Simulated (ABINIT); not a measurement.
# Quasiparticle gap of Diamond (Fd-3m, 2 atoms a cell) in ABINIT, part 3 of 3

Aim: the G0W0 gap of Diamond (Fd-3m, 2 atoms a cell) on LDA, step by step.

ABINIT 10.8.3; LDA and many-body steps on it, plane waves. Known limits of the many-body steps: not at the basis limit.

So far. Step 4 (Empty states on the mesh, 8×8×8 mesh, 74 bands): On this mesh the gap is 4.142 eV. Step 5 (Screening, 8×8×8 mesh, 66 bands, screening to 244.9 eV): Local fields lower ε∞ by 7 %.

### 6. Self-energy, 8×8×8 mesh, 66 bands, screening to 244.9 eV

The self-energy is evaluated for the states that the input lists, and the levels follow from it, in one-shot runs by the linearised quasiparticle equation.

This step: G0W0 on LDA, plane waves, norm-conserving pseudopotentials.

Input file run.abi:

```
acell 3*1.0 Angstrom
rprim 
  -0.000000000000 1.783370000000 1.783370000000
  1.783370000000 -0.000000000000 1.783370000000
  1.783370000000 1.783370000000 0.000000000000
ntypat 1
znucl 6
natom 2
typat 1 1
xred 
  0.000000000000 0.000000000000 -0.000000000000
  0.250000000000 0.250000000000 0.250000000000
pp_dirpath "pseudos"
pseudos "C.upf"
ecut 37
ngkpt 8 8 8
nshiftk 1
shiftk 0 0 0
kptopt 1
chksymbreak 0
istwfk *1
occopt 1
irdwfk 1
optdriver 4
nband 66
gwcalctyp 0
ecutsigx 37
symsigma 1
nkptgw 29
kptgw 
  0.0000000000 0.0000000000 0.0000000000
  0.1250000000 0.0000000000 0.0000000000
  0.2500000000 0.0000000000 0.0000000000
  0.3750000000 0.0000000000 0.0000000000
  0.5000000000 0.0000000000 0.0000000000
  0.1250000000 0.1250000000 0.0000000000
  0.2500000000 0.1250000000 0.0000000000
  0.3750000000 0.1250000000 0.0000000000
  0.5000000000 0.1250000000 0.0000000000
  -0.3750000000 0.1250000000 0.0000000000
  -0.2500000000 0.1250000000 0.0000000000
  -0.1250000000 0.1250000000 0.0000000000
  0.2500000000 0.2500000000 0.0000000000
  0.3750000000 0.2500000000 0.0000000000
  0.5000000000 0.2500000000 0.0000000000
  -0.3750000000 0.2500000000 0.0000000000
  -0.2500000000 0.2500000000 0.0000000000
  0.3750000000 0.3750000000 0.0000000000
  0.5000000000 0.3750000000 0.0000000000
  -0.3750000000 0.3750000000 0.0000000000
  0.5000000000 0.5000000000 0.0000000000
  0.3750000000 0.2500000000 0.1250000000
  0.5000000000 0.2500000000 0.1250000000
  -0.3750000000 0.2500000000 0.1250000000
  0.5000000000 0.3750000000 0.1250000000
  -0.3750000000 0.3750000000 0.1250000000
  -0.2500000000 0.3750000000 0.1250000000
  -0.3750000000 0.5000000000 0.1250000000
  -0.2500000000 0.5000000000 0.2500000000
bdgw 
  1 8
  1 8
  1 8
  1 8
  1 8
  1 8
  1 8
  1 8
  1 8
  1 8
  1 8
  1 8
  1 8
  1 8
  1 8
  1 8
  1 8
  1 8
  1 8
  1 8
  1 8
  1 8
  1 8
  1 8
  1 8
  1 8
  1 8
  1 8
  1 8
ecuteps 9
irdscr 1
ppmodel 1
indata_prefix "in"
outdata_prefix "out"
tmpdata_prefix "tmp"
```

Run with:

```console
OMP_NUM_THREADS=1 mpirun -n 8 abinit run.abi > log
```

Numbers of over 12 decimals in the logs are rounded to 6 here.

The program printed:

```text
.Version 10.8.3 of ABINIT. v10.8.2 released Aug 2026.

 Symmetries : space group Fd -3 m (#227); Bravais cF (face-center cubic)
[... echo of the input left out ...]
== DATASET  1 ==================================================================
-   mpi_nproc: 8, omp_nthreads: 1 (-1 if OMP is not activated)

--- !DatasetInfo
iteration_state: {dtset: 1, }
dimensions: {natom: 2, nkpt: 29, mband: 66, nsppol: 1, nspinor: 1, nspden: 1, mpw: 869, }
cutoff_energies: {ecut:  37.0, pawecutdg:  -1.0, }
electrons: {nelect:   8.00000000E+00, charge:   0.00000000E+00, occopt:   1.00000000E+00, tsmear:   1.00000000E-02, }

 SIGMA: Calculation of the GW corrections

 Based on a program developped by R.W. Godby, V. Olevano, G. Onida, and L. Reining.
 Incorporated in ABINIT by V. Olevano, G.-M. Rignanese, and M. Torrent.
.Using double precision arithmetic ; gwpc =  8

[... cell and pseudopotentials left out ...]
--------------------------------------------------------------------------------

 ==== K-mesh for the wavefunctions ====
 Number of points in the irreducible wedge :    29
[... list of points left out ...]
 Together with 48 symmetry operations and time-reversal symmetry
 yields   512 points in the full Brillouin Zone.

 ==== Q-mesh for screening function ====
 Number of points in the irreducible wedge :    29
[... list of points left out ...]
 Together with 48 symmetry operations and time-reversal symmetry
 yields   512 points in the full Brillouin Zone.

 vcoul_init : cutoff-mode = AUXILIARY_FUNCTION
 q-points for optical limit:   1
     1)      0.000010    0.000020    0.000030
 setmesh: FFT mesh size selected  =    32x   32x   32
          total number of points  =        32768

 Number of electrons calculated from density =    8.0000; Expected =    8.0000
 average of density, n =  0.104505
 r_s =    1.3170
 omega_plasma =   31.1835 [eV]

 === KS Band Gaps ===
  >>>> For spin  1
   Minimum direct gap =   5.5609 [eV], located at k-point      :   0.0000  0.0000  0.0000
   Fundamental gap    =   4.1423 [eV], Top of valence bands at :   0.0000  0.0000  0.0000
                                       Bottom of conduction at :   0.3750  0.3750  0.0000
 SIGMA fundamental parameters:
 PLASMON POLE MODEL  1
 number of plane-waves for SigmaX                  869
 number of plane-waves for SigmaC and W            113
 number of plane-waves for wavefunctions           869
 number of bands                                    66
 number of independent spin polarizations            1
 number of spinorial components                      1
 number of k-points in IBZ                          29
 number of q-points in IBZ                          29
 number of symmetry operations                      48
 number of k-points in BZ                          512
 number of q-points in BZ                          512
 number of frequencies for dSigma/dE                 9
 frequency step for dSigma/dE [eV]                0.25
 number of omega for Sigma on real axis              0
 max omega for Sigma on real axis  [eV]           0.00
 zcut for avoiding poles [eV]                     0.10

 EPSILON^-1 parameters (SCR file):
 dimension of the eps^-1 matrix on file            113
 dimension of the eps^-1 matrix used               113
 number of plane-waves for wavefunctions           869
 number of bands                                    66
 number of q-points in IBZ                          29
 number of frequencies                               2
 number of real frequencies                          1
 number of imag frequencies                          1

 matrix elements of self-energy operator (all in [eV])

 Perturbative Calculation

--- !SelfEnergy_ee
iteration_state: {dtset: 1, }
kpoint     : [   0.000,    0.000,    0.000, ]
spin       : 1
KS_gap     :    5.561
QP_gap     :    7.393
Delta_QP_KS:    1.832
data: !SigmaeeData |
     Band     E0 <VxcDFT>   SigX SigC(E0)      Z dSigC/dE  Sig(E)    E-E0       E
        1 -11.313 -14.862 -25.585   8.545   0.709  -0.410 -16.407  -1.545 -12.858
        2  10.035 -16.824 -19.247   1.476   0.830  -0.204 -17.610  -0.787   9.249
        3  10.035 -16.824 -19.247   1.476   0.830  -0.204 -17.610  -0.787   9.249
        4  10.035 -16.824 -19.247   1.476   0.830  -0.204 -17.610  -0.787   9.249
        5  15.596 -15.621  -9.555  -4.808   0.832  -0.202 -14.575   1.045  16.641
        6  15.596 -15.621  -9.555  -4.808   0.832  -0.202 -14.575   1.045  16.641
        7  15.596 -15.621  -9.555  -4.808   0.832  -0.202 -14.575   1.045  16.641
        8  23.553 -16.316  -7.982  -7.538   0.790  -0.266 -15.687   0.629  24.181

--- !SelfEnergy_ee
iteration_state: {dtset: 1, }
kpoint     : [   0.125,    0.000,    0.000, ]
spin       : 1
KS_gap     :    7.070
QP_gap     :    8.943
Delta_QP_KS:    1.873
data: !SigmaeeData |
     Band     E0 <VxcDFT>   SigX SigC(E0)      Z dSigC/dE  Sig(E)    E-E0       E
        1 -10.881 -14.890 -25.473   8.411   0.716  -0.397 -16.444  -1.555 -12.436
        2   7.641 -16.301 -19.535   2.115   0.825  -0.212 -17.225  -0.924   6.717
[...]
--- !SelfEnergy_ee
iteration_state: {dtset: 1, }
kpoint     : [   0.250,    0.000,    0.000, ]
spin       : 1
KS_gap     :    9.501
QP_gap     :   11.515
Delta_QP_KS:    2.014
data: !SigmaeeData |
     Band     E0 <VxcDFT>   SigX SigC(E0)      Z dSigC/dE  Sig(E)    E-E0       E
[...]
--- !SelfEnergy_ee
iteration_state: {dtset: 1, }
kpoint     : [   0.375,    0.000,    0.000, ]
spin       : 1
KS_gap     :   10.883
QP_gap     :   12.982
Delta_QP_KS:    2.100
data: !SigmaeeData |
     Band     E0 <VxcDFT>   SigX SigC(E0)      Z dSigC/dE  Sig(E)    E-E0       E
[...]
--- !SelfEnergy_ee
iteration_state: {dtset: 1, }
kpoint     : [   0.500,    0.000,    0.000, ]
spin       : 1
KS_gap     :   11.232
QP_gap     :   13.351
Delta_QP_KS:    2.119
data: !SigmaeeData |
     Band     E0 <VxcDFT>   SigX SigC(E0)      Z dSigC/dE  Sig(E)    E-E0       E
[...]
--- !SelfEnergy_ee
iteration_state: {dtset: 1, }
kpoint     : [   0.125,    0.125,    0.000, ]
spin       : 1
KS_gap     :    6.444
QP_gap     :    8.349
Delta_QP_KS:    1.905
data: !SigmaeeData |
     Band     E0 <VxcDFT>   SigX SigC(E0)      Z dSigC/dE  Sig(E)    E-E0       E
[...]
--- !SelfEnergy_ee
iteration_state: {dtset: 1, }
kpoint     : [   0.250,    0.125,    0.000, ]
spin       : 1
KS_gap     :    7.827
QP_gap     :    9.728
Delta_QP_KS:    1.901
data: !SigmaeeData |
     Band     E0 <VxcDFT>   SigX SigC(E0)      Z dSigC/dE  Sig(E)    E-E0       E
[...]
--- !SelfEnergy_ee
iteration_state: {dtset: 1, }
kpoint     : [   0.375,    0.125,    0.000, ]
spin       : 1
KS_gap     :   10.164
QP_gap     :   12.178
Delta_QP_KS:    2.013
data: !SigmaeeData |
     Band     E0 <VxcDFT>   SigX SigC(E0)      Z dSigC/dE  Sig(E)    E-E0       E
[...]
--- !SelfEnergy_ee
iteration_state: {dtset: 1, }
kpoint     : [   0.500,    0.125,    0.000, ]
spin       : 1
KS_gap     :   11.131
QP_gap     :   13.112
Delta_QP_KS:    1.981
data: !SigmaeeData |
     Band     E0 <VxcDFT>   SigX SigC(E0)      Z dSigC/dE  Sig(E)    E-E0       E
[...]
--- !SelfEnergy_ee
[...]
kpoint     : [  -0.375,    0.125,    0.000, ]
spin       : 1
KS_gap     :   11.106
QP_gap     :   13.080
Delta_QP_KS:    1.974
data: !SigmaeeData |
     Band     E0 <VxcDFT>   SigX SigC(E0)      Z dSigC/dE  Sig(E)    E-E0       E
[...]
--- !SelfEnergy_ee
iteration_state: {dtset: 1, }
kpoint     : [   0.500,    0.375,    0.125, ]
spin       : 1
KS_gap     :   12.283
QP_gap     :   14.219
Delta_QP_KS:    1.936
data: !SigmaeeData |
     Band     E0 <VxcDFT>   SigX SigC(E0)      Z dSigC/dE  Sig(E)    E-E0       E
[...]
--- !SelfEnergy_ee
iteration_state: {dtset: 1, }
kpoint     : [  -0.375,    0.375,    0.125, ]
spin       : 1
KS_gap     :   13.873
QP_gap     :   15.874
Delta_QP_KS:    2.001
data: !SigmaeeData |
     Band     E0 <VxcDFT>   SigX SigC(E0)      Z dSigC/dE  Sig(E)    E-E0       E
[...]
--- !SelfEnergy_ee
iteration_state: {dtset: 1, }
kpoint     : [  -0.250,    0.375,    0.125, ]
spin       : 1
KS_gap     :   13.808
QP_gap     :   15.837
Delta_QP_KS:    2.030
data: !SigmaeeData |
     Band     E0 <VxcDFT>   SigX SigC(E0)      Z dSigC/dE  Sig(E)    E-E0       E
[...]
--- !SelfEnergy_ee
iteration_state: {dtset: 1, }
kpoint     : [  -0.375,    0.500,    0.125, ]
spin       : 1
KS_gap     :   14.199
QP_gap     :   16.172
Delta_QP_KS:    1.973
data: !SigmaeeData |
     Band     E0 <VxcDFT>   SigX SigC(E0)      Z dSigC/dE  Sig(E)    E-E0       E
[...]
--- !SelfEnergy_ee
iteration_state: {dtset: 1, }
kpoint     : [  -0.250,    0.500,    0.250, ]
spin       : 1
KS_gap     :   18.876
QP_gap     :   21.130
Delta_QP_KS:    2.254
data: !SigmaeeData |
     Band     E0 <VxcDFT>   SigX SigC(E0)      Z dSigC/dE  Sig(E)    E-E0       E
[...]
4   1.656 -15.014 -20.243   3.775   0.810  -0.235 -16.192  -1.177   0.479
        5  20.532 -14.418  -7.119  -5.999   0.828  -0.207 -13.342   1.076  21.608
        6  20.532 -14.418  -7.119  -5.999   0.828  -0.207 -13.342   1.076  21.608
        7  22.383 -16.184  -7.764  -7.074   0.802  -0.247 -15.104   1.080  23.463
        8  22.383 -16.184  -7.764  -7.074   0.802  -0.247 -15.104   1.080  23.463

 New Fermi energy :        4.430765E-01 Ha ,    1.205673E+01 eV
 New Exchange energy :    -3.191783E+00 Ha ,   -8.685285E+01 eV

 === QP Band Gaps ===
  >>>> For spin  1
   Minimum direct gap =   7.3927 [eV], located at k-point      :   0.0000  0.0000  0.0000
   Fundamental gap    =   5.6161 [eV], Top of valence bands at :   0.0000  0.0000  0.0000
                                       Bottom of conduction at :   0.3750  0.3750  0.0000

== END DATASET(S) ==============================================================
================================================================================

 -outvars: echo values of variables after computation  --------
           etotal      0.0000000000E+00
            nband          66
             nkpt          29
          spgroup         227
 [... the other variables as echoed above ...]

 Calculation completed.
```

Wall time 9.4 min (8 MPI ranks of Arm Neoverse N1, shared host); peak memory 2.2 GiB; 75 min of CPU time.

Numbers from this step:

| Property | Result |
| --- | --- |
| G0W0 gap on the mesh | 5.616 eV |
| starting gap on the mesh | 4.142 eV |
| k of the valence top | 0, 0, 0 |
| k of the conduction bottom | 0.375, 0.375, 0 |
| Z at the valence top | 0.83 |
| Z at the conduction bottom | 0.841 |
| least direct G0W0 gap on the computed points | 7.392 eV |

The gap on the mesh goes from 4.14 eV to 5.62 eV, a correction of +1.47 eV. The start differs from the 4.18 eV found before because the two sample other k points.

Limits: finite bands, cutoff and mesh. v1 is the top filled band, c1 the lowest empty one. The levels before and after the correction (eV, zero at the valence-band top of each column):

```
           conduction bottom  valence top
Kohn-Sham               4.14         0.00
     G0W0               5.62         0.00
```

```
                           level  energy (eV)
Kohn-Sham                Γ v3-v1        0.000
Kohn-Sham                Γ c1-c3        5.561
Kohn-Sham     (0.375 0.375 0) v3       -8.457
Kohn-Sham  (0.375 0.375 0) v2-v1       -5.756
Kohn-Sham     (0.375 0.375 0) c1        4.142
Kohn-Sham     (0.375 0.375 0) c2        6.711
Kohn-Sham     (0.375 0.375 0) c3       14.976
     G0W0                Γ v3-v1        0.000
     G0W0                Γ c1-c3        7.392
     G0W0     (0.375 0.375 0) v3       -9.173
     G0W0  (0.375 0.375 0) v2-v1       -6.073
     G0W0     (0.375 0.375 0) c1        5.616
     G0W0     (0.375 0.375 0) c2        8.246
     G0W0     (0.375 0.375 0) c3       17.148
```

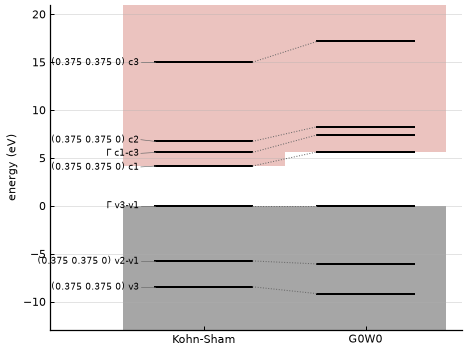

Levels before and after the correction. Shaded: valence and conduction bands.

### 7. Where the time went

Times are wall times on 8 MPI ranks of Arm Neoverse N1, shared host, good to a factor of about two.

```
                          step     time  share  memory (GiB)
                  ground state    3.5 s    1 %          0.45
bands along the symmetry lines      3 s    0 %          0.08
      empty states on the mesh    8.1 s    1 %          0.67
                     screening     77 s   12 %           1.1
                   self-energy  9.4 min   86 %           2.2
```

### 8. Summary of results

```json
{
  "LDA gap": "4.14 eV, indirect",
  "G0W0 gap on the mesh": "5.62 eV",
  "GW settings": "8×8×8 mesh, 66 bands, screening to 244.9 eV, Godby-Needs plasmon pole",
  "known limits": "not at the basis limit"
}
```

G0W0 moves the gap on the mesh from 4.14 eV to 5.62 eV (+1.47 eV), with Z of 0.83 and 0.84 at the edges. Local fields lower the RPA ε∞ on this mesh from 5.99 to 5.55. The dearest step here is «self-energy». Against experiment, by G0W0@LDA: the gap of 5.62 eV lies +0.15 eV from the measured 5.47 eV (kind not stated, quoted 2024); the gap of 5.62 eV lies +0.12 eV from the measured 5.5 eV (kind not stated, quoted 2019). The calculation has static nuclei and no excitons; a measured gap holds zero-point and thermal motion, which mostly lowers it. Bands and cutoff are finite, so the gap is not at the basis limit. The miss can reach some tenths of an eV and take either sign; the mesh is an error of its own.

[Paths, hosts, dates, memory and timing lines, banners, echoed tables and standing remarks are left out of the program output.]

[Logs are printed without paths, hosts, clocks, repeated set-up lines and the standing remarks that a program may print on its own settings, such as how far it seeks lower states.]

[Runs of the session that timed out or met a known fault of the program may be left out.]

[Hosts, paths, dates, database ids (printed as entryN), source tags and the programs' standing remarks are cut or masked in the printed files.]

[G0W0 gaps are taken among the corrected bands and points alone; a level outside them can change the order at an edge.]

[Where the unnamed code stands beside ABINIT at settings called matched, ABINIT's density can come from a denser mesh and the files from another edition; pairs whose starting gaps differed by over 0.03 eV were left out, so agreement reads better than it is.]
